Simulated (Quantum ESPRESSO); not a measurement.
# The band structure of CdF₂

CdF₂ (space group Fm3̄m, No. 225); a = 5.388 Å. The bands below were taken from a PBE calculation by Quantum ESPRESSO (a plane-wave cutoff of 1279 eV). Dots are the computed points. Zero is the top of the valence band.

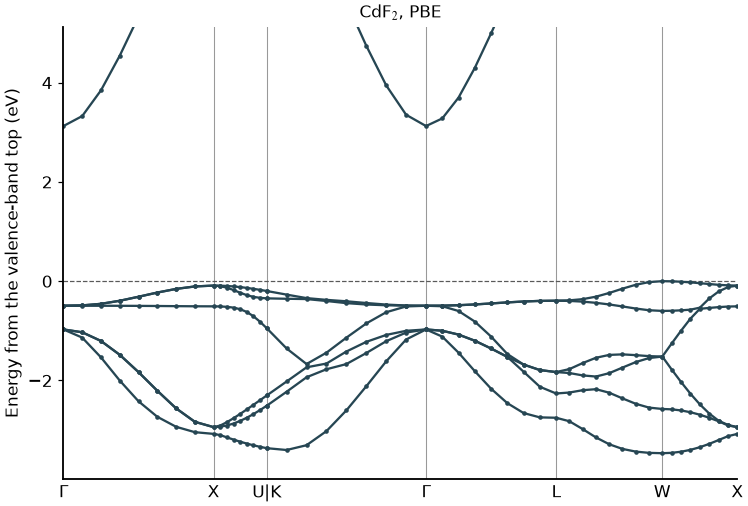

## Questions

1. Where on the path does the valence band peak?
2. Where is the bottom of the conduction band?
3. Is the gap on this path direct, and how large is it?

## Answers

1. At W.
2. At Γ.
3. Indirect, 3.12 eV; the smallest vertical gap is 3.62 eV.

Gaps from PBE tend to fall short of measured ones, often by a third or more. Spin–orbit coupling isn't included.

Measured cost of this study's runs, whether or not they are used above (Quantum ESPRESSO's pw.x, PBE, CdF2, 3 atoms, cutoff 94 Ry), all on 4 MPI ranks of Arm Neoverse V2, shared host:

| run | k-mesh | wall time |
| --- | --- | --- |
| SCF | 6×6×6 | 6.2 s |
| bands at fixed density | – | 5 s |

Each time is that of one step. Some steps read the files of earlier runs, which need not all be listed here.

[This study's Quantum ESPRESSO runs used version 7.5.]
